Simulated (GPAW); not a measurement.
# A GW chain in GPAW: CdCl2 (R-3m)

How does a plane-wave GW calculation on CdCl2 (R-3m) run from the first input to the gap?

Main program and level: GPAW 26.7.0; LDA and many-body steps on it, plane waves.

The database entry behind the starting cell has ideal inner coordinates that were not refined, so it need not match the best structure at ambient conditions.

## Step 1: Starting point

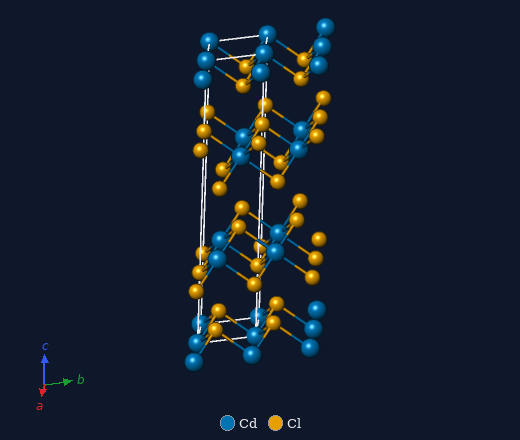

The cell as given, slightly off an axis (cadmium blue, chlorine orange). 2×2×1 cells are drawn. This picture shows the conventional cell, with its axes. Bonds to atoms that aren't drawn are left out. Some periodic images of atoms are drawn too.

Coordinates:

```
Cd Cl
1.0
     1.92500    1.11140    5.82000
    -1.92500    1.11140    5.82000
     0.00000   -2.22280    5.82000
Cd Cl
1 2
Direct
  0.00000 0.00000 0.00000
  0.25000 0.25000 0.25000
  0.75000 0.75000 0.75000
```

The cell and positions come from the Crystallography Open Database and are kept as given unless a step says otherwise.

## Step 2: Ground state

This step: GPAW 26.7.0; DFT, LDA, plane waves, PAW.

The ground-state density comes first.

File run.py:

```python
import json
import numpy as np
from gpaw.mpi import world
from ase import Atoms
from gpaw import GPAW, PW, FermiDirac

atoms = Atoms(['Cd', 'Cl', 'Cl'],
    cell=[[1.9250000000, 1.1113992682, 5.8200000000],
      [-1.9250000000, 1.1113992682, 5.8200000000],
      [0.0000000000, -2.2227985364, 5.8200000000]],
    scaled_positions=[[0.0000000000, 0.0000000000, 0.0000000000],
      [0.2500000000, 0.2500000000, 0.2500000000],
      [0.7500000000, 0.7500000000, 0.7500000000]],
    pbc=(True, True, True))
calc = GPAW(mode=PW(450),
    xc='LDA',
    kpts={'size': (8, 8, 8), 'gamma': True},
    occupations=FermiDirac(0.001),
    nbands=-7,
    convergence={'density': 1e-6, 'bands': -3},
    maxiter=100,
    txt='gs.txt')
atoms.calc = calc
res = {'energy': atoms.get_potential_energy()}
kpts = calc.get_ibz_k_points()
res['kpts'] = kpts
res['eigenvalues'] = [calc.get_eigenvalues(kpt=k) for k in range(len(kpts))]
res['n_electrons'] = calc.get_number_of_electrons()
calc.write('gs.gpw')

if world.rank == 0:
    with open('result.json', 'w') as f:
        json.dump(res, f, default=lambda x: x.tolist())
```

Launch:

```bash
$ mpirun -n 4 gpaw python run.py
```

Numbers of over 12 decimals in the logs are rounded to 6 here.

Output:

```text
__  _  _
 | _ |_)|_||  |
 |__||  | ||/\| - 26.7.0

Input parameters:
  mode=PW(ecut=450.000000),
  convergence={'density': 1e-06, 'bands': -3},
  kpts=MonkhorstPack(size=(8, 8, 8), gamma=True),
  maxiter=100,
  nbands=-7,
  occupations=Occupations(name='fermi-dirac', width=0.001, fixmagmom=False),
  xc=XC(name='LDA')
  [... matrices ...]
Diagonalizing LCAO Hamiltonian
Converting LCAO to pw mode

       Cl

       Cl

       Cd

Atoms  # Å, Bohr magnetons
|   | symbol |        x |        y |         z |    initial magnetic moments |
| 0 |     Cd | 0.000000 | 0.000000 |  0.000000 | ( 0.0000,  0.0000,  0.0000) |
| 1 |     Cl | 0.000000 | 0.000000 |  4.365000 | ( 0.0000,  0.0000,  0.0000) |
| 2 |     Cl | 0.000000 | 0.000000 | 13.095000 | ( 0.0000,  0.0000,  0.0000) |

Unit cell  # Å
| periodic |         x |         y |        z |  lengths |    angles |
|      yes |  1.925000 |  1.111399 | 5.820000 | 6.230027 | 35.996439 |
|      yes | -1.925000 |  1.111399 | 5.820000 | 6.230027 | 35.996439 |
|      yes |  0.000000 | -2.222799 | 5.820000 | 6.230027 | 35.996439 |

Number of symmetries: 12
Symmetry operations  # r_c * U_cc + t_c -> r_c
|    | kind |            matrix            |
|  0 |  E   |  1, 0, 0,  0, 1, 0,  0, 0, 1 |
|  1 |  σ   |  1, 0, 0,  0, 0, 1,  0, 1, 0 |
|  2 |  σ   |  0, 1, 0,  1, 0, 0,  0, 0, 1 |
|  3 |  C3  |  0, 1, 0,  0, 0, 1,  1, 0, 0 |
|  4 |  C3  |  0, 0, 1,  1, 0, 0,  0, 1, 0 |
|  5 |  σ   |  0, 0, 1,  0, 1, 0,  1, 0, 0 |
|  6 |  C2  |  0, 0,-1,  0,-1, 0, -1, 0, 0 |
|  7 |  S6  |  0, 0,-1, -1, 0, 0,  0,-1, 0 |
|  8 |  S6  |  0,-1, 0,  0, 0,-1, -1, 0, 0 |
|  9 |  C2  |  0,-1, 0, -1, 0, 0,  0, 0,-1 |
| 10 |  C2  | -1, 0, 0,  0, 0,-1,  0,-1, 0 |
| 11 |  i   | -1, 0, 0,  0,-1, 0,  0, 0,-1 |

BZ-sampling:
  Number of BZ points: 512
  Number of IBZ points: 65

  Monkhorst-Pack size: [8, 8, 8]
  Monkhorst-Pack shift: [0.0625, 0.0625, 0.0625]

K-points  # in reciprocal-cell coordinates
|     |                                coordinates |     weight |
|   0 | (  0.00000000,   0.00000000,   0.00000000) | 0.00195312 |
|   1 | (  0.12500000,   0.00000000,  -0.12500000) | 0.01171875 |
|   2 | (  0.12500000,   0.00000000,   0.00000000) | 0.01171875 |
|   3 | (  0.12500000,   0.12500000,  -0.12500000) | 0.01171875 |
|   4 | (  0.12500000,   0.12500000,   0.00000000) | 0.01171875 |
|   5 | (  0.12500000,   0.12500000,   0.12500000) | 0.00390625 |
|   6 | (  0.25000000,  -0.12500000,  -0.12500000) | 0.01171875 |
|   7 | (  0.25000000,   0.00000000,  -0.25000000) | 0.01171875 |
|   8 | (  0.25000000,   0.00000000,  -0.12500000) | 0.02343750 |
|   9 | (  0.25000000,   0.00000000,   0.00000000) | 0.01171875 |
| ... |                                            |            |
|  64 | (  0.50000000,   0.50000000,   0.50000000) | 0.00195312 |

Plane wave coefficients: 1647
Cutoff: 450.000000 eV

Spin-components: 1 (collinear spins)
Bands:           20
Projectors:      16
Spin-degeneracy: 2
Datatype:        complex128

  Storage: CPU
  Wave functions: 34_257_600 bytes (8_564_400 per core)
  Projectors: 39_396_240 bytes (9_849_060 per core)
  [... matrices ...]
Parallelization:
  kpt:    4
  domain: 1
  band:   1

Density:
  Valence electrons: 26.0
  Components: 1
  Grid points: [32 32 32]
  Charge: 0.0  # |e|

Potential:
  Grid points: [32 32 32]

species:
  Cd:
    name:    Cadmium
    Z:       48.0
    valence: 12
    core:    36
    charge:  0.0  # [|e|]
    compensation charges:
      type: gauss
      rc: 0.38  # [Å]
      lmax: 2
    cutoffs:
      filter: 2.12  # [Å]
      core: 2.62  # [Å]
    projectors
    | kind |    occ | energy [eV] | rcut [Å] |
    |   5s |  2.000 |      -5.950 |    1.191 |
    |   5p |  0.000 |      -1.328 |    1.228 |
    |   4d | 10.000 |     -11.904 |    1.164 |
    |    s |        |      21.261 |    1.191 |
    |    p |        |      25.883 |    1.228 |
    |    d |        |      15.307 |    1.164 |

    Using partial waves for Cd as LCAO basis

  Cl:
    name:    Chlorine
    Z:       17.0
    valence: 7
    core:    10
    charge:  0.0  # [|e|]
    compensation charges:
      type: gauss
      rc: 0.25  # [Å]
      lmax: 2
    cutoffs:
      filter: 1.40  # [Å]
      core: 1.49  # [Å]
    projectors
    | kind |    occ | energy [eV] | rcut [Å] |
    |   3s |  2.000 |     -20.688 |    0.794 |
    |   3p |  5.000 |      -8.701 |    0.794 |
    |    s |        |       6.523 |    0.794 |
    |    p |        |      18.511 |    0.794 |
    |    d |        |       0.000 |    0.794 |

    Using partial waves for Cl as LCAO basis

Reference energy: -177074.225918  # eV

eigensolver:
  PPCG
  Converge bands: -3
  niter=2

density mixing:
  MSR1-Mixer
  Pratt-step length: 0.05
  Maximum mixing coefficient: 0.75
  Old densities: 10
  SVD Regularization: 0.005
  Good broyden scale: 1.0
  Trust region scale: 1.0
  Backstep threshold: 4.0
  History deletion threshold: 6.0
  Fourier metric: weight=20.0, sigma=0.015

occupation numbers:
  Fermi-Dirac:
    width: 0.0010  # eV

poisson solver:
  ecut: 3600.000000  # eV

xc functional:
  name: None

Initialization done in: 1.385 s

convergence criteria:
- Maximum integral of absolute [dens]ity change: 1e-06 electrons / valence electron
- Maximum [total energy] change in last 3 cyles: 0.0005 eV / valence electron
- Maximum integral of absolute [eigenst]ate change: 4e-08 eV^2 / valence electron
maximum number of iterations: 100

SCF iterations
|iter     |     time |      energy | eigst |  dens |
|iter:   1|  |   -9.902562 | +0.73 |       |
|iter:   2|  |   -9.776515 | -0.34 | -1.23 |
|iter:   3|  |   -9.324962 | -1.13 | -1.27 |
|iter:   4|  |   -9.313190 | -2.63 | -1.80 |
|iter:   5|  |   -9.312239c| -3.73 | -2.32 |
|iter:   6|  |   -9.312208c| -4.69 | -2.91 |
|iter:   7|  |   -9.312205c| -5.89 | -3.60 |
|iter:   8|  |   -9.312205c| -6.95 | -4.12 |
|iter:   9|  |   -9.312205c| -7.57c| -4.66 |
|iter:  10|  |   -9.312205c| -8.04c| -5.55 |
|iter:  11|  |   -9.312205c| -8.48c| -6.24c|

Converged in 11 steps
SCF loop duration: 12.620 s (1.147 s/step)
Energy contributions relative to reference atoms: (reference = -177074.225918)
  [... matrices ...]
Energy contributions:
  Kinetic:          16.313049
  Coulomb:         -15.023942
  Zero:              0.040480
  External:          0.000000
  Xc:              -10.641793
  Entropy:          -0.000000
  Spinorbit:         0.000000
  ----------------------------
  Free energy:      -9.312205
  Extrapolated:     -9.312205

dipole moment: (0.000000, 0.000000, -57.264491)  # |e|*Ang

Fermi level: 2.661
Eigenvalues  # (at kpt = [0.000, 0.000, 0.000])
| band index |      eig [eV] | occ [0-2] |
|          0 |       -12.558 |     2.000 |
|        ... |               |           |
|          5 |        -4.949 |     2.000 |
|          6 |        -4.949 |     2.000 |
|          7 |        -1.987 |     2.000 |
|          8 |         0.505 |     2.000 |
|          9 |         0.505 |     2.000 |
|         10 |         0.936 |     2.000 |
|         11 |         0.936 |     2.000 |
|         12 |         0.939 |     2.000 |
|         13 |         4.234 |     0.000 |
|         14 |         6.963 |     0.000 |
|         15 |         9.885 |     0.000 |
|         16 |         9.885 |     0.000 |
|         17 |        11.868 |     0.000 |
|         18 |        12.677 |     0.000 |
|         19 |        12.677 |     0.000 |

Gap: 3.071 eV
Transition (v -> c):
  (s=0, k=60, n=12, [0.50, 0.50, 0.00]) -> (s=0, k=0, n=13, [0.00, 0.00, 0.00])
Direct/indirect transitions are different
Direct gap: 3.296 eV
Transition at: (s=0, k=0, n=12, [0.00, 0.00, 0.00])
# Writing to gs.gpw (mode='')
  [... matrices ...]
```

It took 16 s on 4 MPI ranks of Arm Neoverse V1, shared host; peak memory 0.89 GiB; 62 s of CPU time.

Numbers from this step:

```
total energy               : -9.312 eV
gap                        : 3.071 eV
k of the valence top       : 0.5, 0.5, 0
k of the conduction bottom : 0, 0, 0
least direct gap           : 3.296 eV
```

The gap is indirect, with the least direct gap 0.22 eV higher.

## Step 3: Empty states on the mesh, 4×4×4 mesh, 261 bands

The sums over transitions need many empty states on a uniform mesh; this step solves for them.

File run.py:

```python
import json
import numpy as np
from gpaw.mpi import world
from gpaw import GPAW

calc = GPAW('gs.gpw').fixed_density(kpts={'size': (4, 4, 4), 'gamma': True},
    parallel={'domain': 1, 'band': 1},
    txt='nscf.txt')
calc.diagonalize_full_hamiltonian(nbands=261)
calc.write('full.gpw', mode='all')
res = {}
kpts = calc.get_ibz_k_points()
res['kpts'] = kpts
res['eigenvalues'] = [calc.get_eigenvalues(kpt=k) for k in range(len(kpts))]
res['n_electrons'] = calc.get_number_of_electrons()

if world.rank == 0:
    with open('result.json', 'w') as f:
        json.dump(res, f, default=lambda x: x.tolist())
```

Launch:

```bash
$ mpirun -n 4 gpaw python run.py
```

Output:

```text
Diagonalizing LCAO Hamiltonian
Converting LCAO to pw mode
convergence criteria:
- Maximum integral of absolute [eigenst]ate change: 4e-08 eV^2 / valence electron
maximum number of iterations: 100

SCF iterations
|iter     |     time |      energy | eigst |  dens |
|iter:   1|  |             | +0.65 |       |
|iter:   2|  |             | -0.58 |       |
|iter:   3|  |             | -1.81 |       |
[...]
|iter:   9|  |             | -6.47 |       |
|iter:  10|  |             | -7.11 |       |
|iter:  11|  |             | -7.70c|       |
SCF steps: 11
  __  _  _
 | _ |_)|_||  |
 |__||  | ||/\| - 26.7.0

Input parameters:
  mode=PW(ecut=450.000000),
  convergence={'density': 1e-06, 'bands': -3},
  gpts=array([32, 32, 32]),
  kpts=MonkhorstPack(size=(4, 4, 4), gamma=True),
  maxiter=100,
  nbands=20,
  occupations=Occupations(name='fermi-dirac', width=0.001, fixmagmom=False),
  parallel={'domain': 1, 'band': 1},
  xc=XC(name='LDA')
Matrix size: 1647x1647
# Writing to full.gpw (mode='all')
  [... matrices ...]

timing:  # [seconds]
  Total: 19.479  # ━━━━━━━━━━━━━━━━━━━━━━━━━━━━━━━━━━━━━━━━━━━━━━━━━━━━━━━━━━
```

The job ended after 25 s (4 MPI ranks; peak memory 1.7 GiB; 100 s of CPU time).

Numbers from this step:

* gap: 3.071 eV
* k of the valence top: 0.5, 0.5, 0
* k of the conduction bottom: 0, 0, 0
* least direct gap: 3.296 eV
* k points computed: 13
* lowest point of the top converged band, above the valence top: 120.5990 eV

On this mesh the gap is 3.071 eV.

## Step 4: Screening and self-energy, 4×4×4 mesh, 116 bands, screening to 78 eV

G0W0 replaces the xc potential by the self-energy, built once from these orbitals. Only a window of levels is corrected, while the sums run over the empty bands that the input names.

This step: G0W0 on LDA, plane waves, PAW.

File run.py:

```python
import json
import numpy as np
from gpaw.mpi import world
from gpaw.response.g0w0 import G0W0

gw = G0W0('full.gpw',
    filename='gw',
    kpts=[0, 10],
    bands=(11, 15),
    ecut=78,
    nbands=116,
    integrate_gamma='WS',
    ppa=True)
gw.calculate()
res = {mode: {k: v for k, v in r.items() if k != 'sigma_eskwn'}
       for mode, r in gw.all_results.items()}

if world.rank == 0:
    with open('result.json', 'w') as f:
        json.dump(res, f, default=lambda x: x.tolist())
```

Launch:

```bash
$ mpirun -n 4 gpaw python run.py
```

Output:

```text
Using integrator: PointIntegrator
FrequencyGridDescriptor(from 0.000+0.000j to 0.000+27.211j eV, 2 points)
Nonperiodic BCs:  [False False False]
Using integrator: PointIntegrator
FrequencyGridDescriptor(from 0.000+0.000j to 0.000+27.211j eV, 2 points)
Nonperiodic BCs:  [False False False]
  ___  _ _ _
 |   || | | |
 | | || | | |
 |__ ||_____|
 |___|

BZ k-points: Symmetries present (total): 12

  [... matrices ...]
64 k-points: 4 x 4 x 4 Monkhorst-Pack grid + [1/8,1/8,1/8]
13 k-points in the irreducible part of the Brillouin zone
       k-points in crystal coordinates                weights
   0:     0.00000000    0.00000000    0.00000000          1/64
   1:     0.25000000    0.00000000   -0.25000000          6/64
   2:     0.25000000    0.00000000    0.00000000          6/64
   3:     0.25000000    0.25000000   -0.25000000          6/64
   4:     0.25000000    0.25000000    0.00000000          6/64
   5:     0.25000000    0.25000000    0.25000000          2/64
   6:     0.50000000    0.00000000    0.00000000          3/64
   7:     0.50000000    0.25000000   -0.25000000          6/64
   8:     0.50000000    0.25000000    0.00000000         12/64
   9:     0.50000000    0.25000000    0.25000000          6/64
          ...
  12:     0.50000000    0.50000000    0.50000000          1/64

Distributing spins, k-points and bands (1 x 2 x 4) over 4 processes
Number of blocks: 1

Quasi particle states:
k-points (IBZ indices): [0, 10]
Band range: (11, 15)
  [... matrices ...]
Computational parameters:
Plane wave cut-off: 78 eV
Number of bands: 116
Coulomb cutoff: None
Broadening: 0.1 eV

fxc modes: GW
Kernel: RPA
Using Godby-Needs plasmon-pole approximation:
  Fitting energy: i*E0, E0 = 1.000 Hartree
Summing all q:

Calculating screened Coulomb potential
No Coulomb truncation
FrequencyGridDescriptor(from 0.000+0.000j to 0.000+27.211j eV, 2 points)
Removing empty qpoint cache files...

Calculating chi0 body with:
    Ground state adapter containing:
    Number of spins: 1
    Number of kpoints: 64
    Number of irreducible kpoints: 13
    Number of completely occupied states: 13
    Number of partially occupied states: 13
    Occupied states memory: 6.5 M / cpu

    Linear response parametrization:
    q_c: [0.0, 0.0, 0.0]
    Number of frequency points: 2
    Planewave cutoff: 78.0
    Number of bands: 116
    Number of planewaves: 111
    Broadening (eta): 1e-06
    comm.size: 4
    kncomm.size: 4
    blockcomm.size: 1

    Memory estimate of potentially large arrays:
        chi0_wGG: 0.376007 M / cpu
Integrating chi0 body.

Symmetries of q_c:
    Direct symmetries (Uq -> q): 12
    Indirect symmetries (TUq -> q): 0
In total 12 allowed symmetries.

  [... matrices ...]
13 groups of equivalent kpoints. 79.6875% reduction.

Integral kind: response function
Integrating chi0 head and wings.

Symmetries of q_c:
    Direct symmetries (Uq -> q): 12
    Indirect symmetries (TUq -> q): 0
In total 12 allowed symmetries.

  [... matrices ...]
13 groups of equivalent kpoints. 79.6875% reduction.

Integral kind: response function wings

Calculating chi0 body with:
    Ground state adapter containing:
    Number of spins: 1
    Number of kpoints: 64
    Number of irreducible kpoints: 13
    Number of completely occupied states: 13
    Number of partially occupied states: 13
    Occupied states memory: 6.5 M / cpu

    Linear response parametrization:
[... the further q-points ...]

Results:
f:      Occupation numbers
eps:     KS-eigenvalues [eV]
vxc:     KS vxc [eV]
exx:     Exact exchange [eV]
sigma:   Self-energies [eV]
dsigma:  Self-energy derivatives
Z:       Renormalization factors
qp:      QP-energies [eV]

k-point 0 (0): (0.000, 0.000, 0.000)                GW
band       f     eps     vxc     exx   sigma  dsigma       Z      qp
                                                                   GW
  11   1.000   0.936 -19.148 -23.106   2.898  -0.259   0.794   0.094
  12   1.000   0.939 -17.408 -21.298   2.828  -0.266   0.790   0.100
  13   0.000   4.234 -14.026  -9.451  -3.149  -0.198   0.835   5.425
  14   0.000   6.963 -10.472  -5.608  -3.567  -0.185   0.844   8.057

k-point 1 (10): (0.500, 0.500, 0.000)                GW
band       f     eps     vxc     exx   sigma  dsigma       Z      qp
                                                                   GW
  11   1.000   1.071 -19.135 -23.038   2.861  -0.258   0.795   0.243
  12   1.000   1.163 -18.874 -22.845   2.899  -0.260   0.794   0.313
  13   0.000   5.248 -14.222  -9.198  -3.312  -0.199   0.834   6.676
  14   0.000   7.369 -11.006  -6.075  -3.577  -0.188   0.842   8.508
```

Run time: 78 s. Hardware: 4 MPI ranks; peak memory 1.5 GiB; 5.2 min of CPU time.

Numbers from this step:

| Item | Value |
| --- | --- |
| G0W0 gap on the points computed | 5.112 eV |
| least direct G0W0 gap on the computed points | 5.325 eV |
| Z at the valence top | 0.7938 |
| Z at the conduction bottom | 0.8350 |
| starting gap on the mesh | 3.071 eV |
| k of the valence top | 0.5, 0.5, 0 |
| k of the conduction bottom | 0, 0, 0 |

The gap on the mesh goes from 3.07 eV to 5.11 eV, a correction of +2.04 eV.

Limits: finite bands, cutoff and mesh; d shell near the gap, gap tends to lie low; no spin-orbit coupling. v1 is the top filled band, c1 the lowest empty one. Levels before and after the correction, in eV, zero at the valence-band top of each column:

```
           conduction bottom  valence top
Kohn-Sham               3.07         0.00
     G0W0               5.11         0.00
```

```
                    level  energy (eV)
Kohn-Sham            Γ v2       -0.227
Kohn-Sham            Γ v1       -0.225
Kohn-Sham            Γ c1        3.071
Kohn-Sham            Γ c2        5.799
Kohn-Sham  (0.5 0.5 0) v2       -0.092
Kohn-Sham  (0.5 0.5 0) v1        0.000
Kohn-Sham  (0.5 0.5 0) c1        4.085
Kohn-Sham  (0.5 0.5 0) c2        6.206
     G0W0            Γ v2       -0.219
     G0W0            Γ v1       -0.213
     G0W0            Γ c1        5.112
     G0W0            Γ c2        7.744
     G0W0  (0.5 0.5 0) v2       -0.070
     G0W0  (0.5 0.5 0) v1        0.000
     G0W0  (0.5 0.5 0) c1        6.363
     G0W0  (0.5 0.5 0) c2        8.195
```

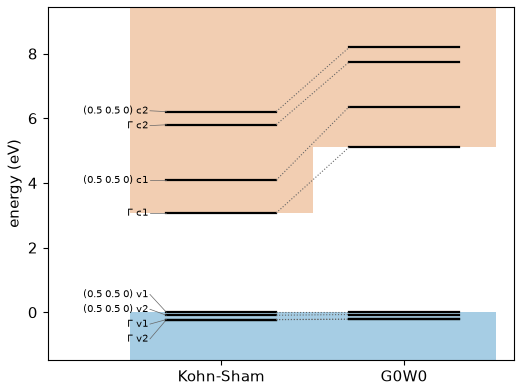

Levels before and after the correction. Shaded: valence and conduction bands.

## Step 5: Where the time went

Times are wall times on 4 MPI ranks of Arm Neoverse V1, shared host, good to a factor of about two.

```
                     step  time  share  memory (GiB)
             ground state  16 s   13 %          0.89
 empty states on the mesh  25 s   21 %           1.7
screening and self-energy  78 s   66 %           1.5
```

## Step 6: Results

```yaml
lda_gap: 3.07 eV, indirect
g0w0_gap_on_the_mesh: 5.11 eV
gw_settings: 4×4×4 mesh, 116 bands, screening to 78 eV, Godby-Needs plasmon pole
known_limits: not at the basis limit; d shell near the gap, gap tends to lie low; no spin-orbit coupling
```

G0W0 moves the gap on the mesh from 3.07 eV to 5.11 eV (+2.04 eV), with Z of 0.79 and 0.83 at the edges. Only 2 of the mesh's irreducible points were corrected, so a valley elsewhere could overtake. The dearest step here is «screening and self-energy». Bands and cutoff are finite, so the gap is not at the basis limit. The miss can reach some tenths of an eV and take either sign; the mesh is an error of its own. These stock PAW sets were not made for GW. In the G0W0 run levels were corrected at 2 k points alone, so a gap called «on the mesh» is the least over those, and an edge elsewhere would be missed. A d shell, filled or nearly so, lies near the gap. One-shot GW converges very slowly in bands there, not always from below, and on a semilocal start the gap tends to come out low; starts rich in exact exchange can overshoot instead. The many-body steps are scalar-relativistic: spin-orbit coupling is not in them.

[Paths, hosts, dates, memory and timing lines, banners, echoed tables and standing remarks are left out of the program output.]

[Logs are printed without paths, hosts, clocks, repeated set-up lines and the standing remarks that a program may print on its own settings, such as how far it seeks lower states.]

[Runs of the session that timed out or met a known fault of the program may be left out.]

[Hosts, paths, dates, database ids (printed as entryN), source tags and the programs' standing remarks are cut or masked in the printed files.]
